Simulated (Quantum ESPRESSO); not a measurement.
# The Cl K absorption edge of ZrCl with and without a core hole

ZrCl, trigonal, space group P3̄m1 (No. 164), with a = 3.347 Å and c = 9.568 Å. Nearest to the absorbing atom are three Zr at 2.64 Å. The Cl K edge was computed with LDA in Quantum ESPRESSO's XSpectra, from dipole transitions into the empty bands. The lines are broadened by a Lorentzian of 0.4 eV half width that widens to 1.75 eV at 25 eV.

Both curves are for the same site and scaled to the same mean over the first 20 eV, so a change of the whole doesn't show. Each counts energy from its own Fermi level.

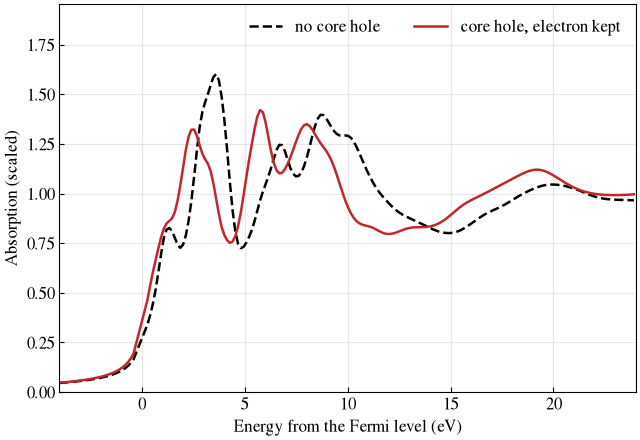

Point by point the curves differ by up to 42 % of the greatest height. A strong maximum moves from 3.6 to 2.5 eV and shrinks to 83 % of its height. The holes repeat every 5.8 Å, close enough that they may still act on each other. The structure is taken as given: this run doesn't tell whether it is the form that the compound takes at room conditions.

Run times and hardware (LDA, ZrCl, cutoff 51 Ry), all on 4 MPI ranks of Arm Neoverse V2, shared host:

| program | run | atoms | k-mesh | core hole | wall time |
| --- | --- | --- | --- | --- | --- |
| Quantum ESPRESSO's pw.x | SCF | 4 | 9×9×3 | – | 15 s |
| Quantum ESPRESSO's xspectra.x | absorption spectrum | 4 | 10×10×3 | – | 2.4 min |
| Quantum ESPRESSO's pw.x | SCF | 12 | 5×5×3 | XCH | 74 s |
| Quantum ESPRESSO's xspectra.x | absorption spectrum | 12 | 6×6×3 | XCH | 5.9 min |

Each time is that of one step. Some steps read the files of earlier runs, which need not all be listed here.

[This study's Quantum ESPRESSO runs used version 7.5.]
